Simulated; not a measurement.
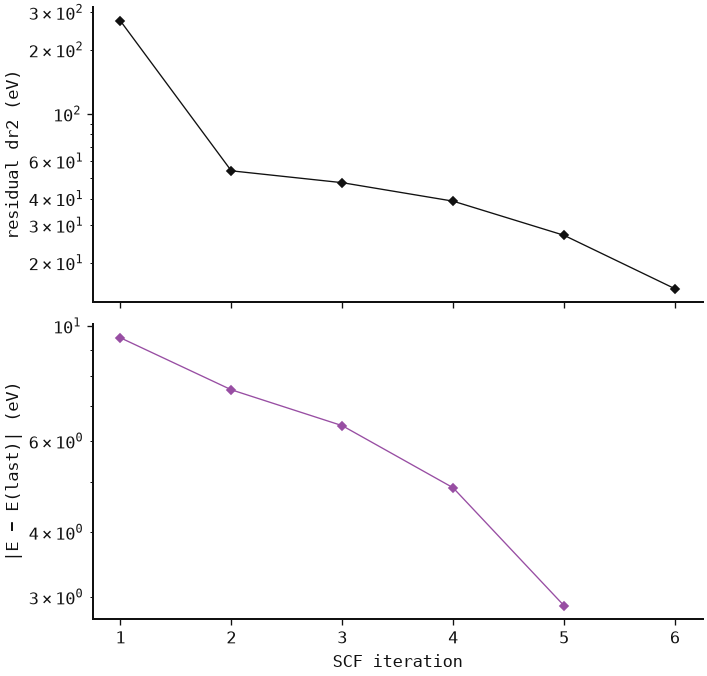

The plot shows the SCF iterations of a calculation: density residual dr2, distance of the Harris–Foulkes energy from its last value. dr2 is the charge part; the magnetisation has a residual of its own.

Program: an electronic-structure code.

```
crystal:
  lattice:
    - [-6.0110914995, 0.0, -4.8944481313]
    - [-6.0121571074, 0.0, 4.9187792319]
    - [-4.0077495356, 6.7855698029, 0.0081103669]
  atoms:
    - { symbol: Gd, position: [0.4371720593, 0.5633732267, 0.5003895882], spin: 7.0 }
    - { symbol: Lu, position: [0.1026004986, 0.2227971968, 0.5071561561] }
    - { symbol: Lu, position: [0.7754432461, 0.8975967895, 0.4964644004] }
    - { symbol: Lu, position: [0.0602990737, 0.9423259196, -0.0012858481] }
    - { symbol: Lu, position: [0.7205055192, 0.6143860712, 0.0014588602] }
    - { symbol: Lu, position: [0.3958393115, 0.2763966872, -0.0026927077] }
    - { symbol: Al, position: [0.273488542, 0.5951441338, 0.1939566832] }
    - { symbol: Al, position: [0.9422702617, 0.2644199994, 0.1910746519] }
    - { symbol: Al, position: [0.6044938529, 0.9308379202, 0.2010226268] }
    - { symbol: Al, position: [0.0909550922, 0.7732269367, 0.6958685023] }
    - { symbol: Al, position: [0.7551032925, 0.4465268441, 0.69870673] }
    - { symbol: Al, position: [0.4250341022, 0.1120244586, 0.6929039645] }
    - { symbol: Al, position: [0.2218301881, 0.9074970372, 0.3066228711] }
    - { symbol: Al, position: [0.8893999333, 0.5736482028, 0.3048020353] }
    - { symbol: Al, position: [0.5561514255, 0.2393805223, 0.3076160038] }
    - { symbol: Al, position: [0.071289901, 0.3970304108, 0.8030239679] }
    - { symbol: Al, position: [0.7375043229, 0.0573695033, 0.8045369828] }
    - { symbol: Al, position: [0.3996072886, 0.7279368359, 0.808041114] }
    - { symbol: Ni, position: [0.0523293625, 0.6199614184, 0.496103467] }
    - { symbol: Ni, position: [0.7116306346, 0.2892580545, 0.4979316583] }
    - { symbol: Ni, position: [0.378423481, 0.9517171495, 0.5029751154] }
    - { symbol: Ni, position: [0.4516589403, 0.8886855882, -0.0035163673] }
    - { symbol: Ni, position: [0.1137157708, 0.553701529, -0.0007351174] }
    - { symbol: Ni, position: [0.7840911999, 0.2184232741, 0.002647689] }
basis:
  ecutwfc: 420
kpoints:
  mp_grid: { grid: [4, 4, 4] }
hamiltonian:
  xc: pbesol
scf:
  occupations: { method: gaussian, width: 0.05 }
  lower_state_search: "off"
output:
  forces: true
  stress: true
  eigenvalues: true
  populations: true
  hubbard: { sites: [{ species: Gd, l: f }] }
  write_density: true
  write_potential: true
  elf: true
  volumetric_format: npy
magnetization:
  spin_polarized: true
relax:
  adjacent_minimum: "off"
  f_tol: 0.03
  max_steps: 45
  cell: { stress_tol: 0.2 }
```

Run as:
```bash
dft run input.yaml --threads 8 --pin off --max-ram 14336MiB --backend cpu --events-out ev --progress --plain --runs-dir out
```

Q: Was self-consistency reached?

A: It did not finish: the time limit cut it off after 6 iterations. The residual is still falling at the last step (down to 15). From the first spectrum the program read the system as a metal and chose the Kerker preconditioner.

Q: What is the residual at the start and at the end?

A: It starts near 270 and ends near 15 eV.

Time and hardware: the PBEsol cell relaxation behind this (24 atoms in its input) was stopped at its time limit after 61 s of wall time on 8 threads of Arm Neoverse V1, with a peak memory of 5 GiB. The host was shared, and the program was a development build.
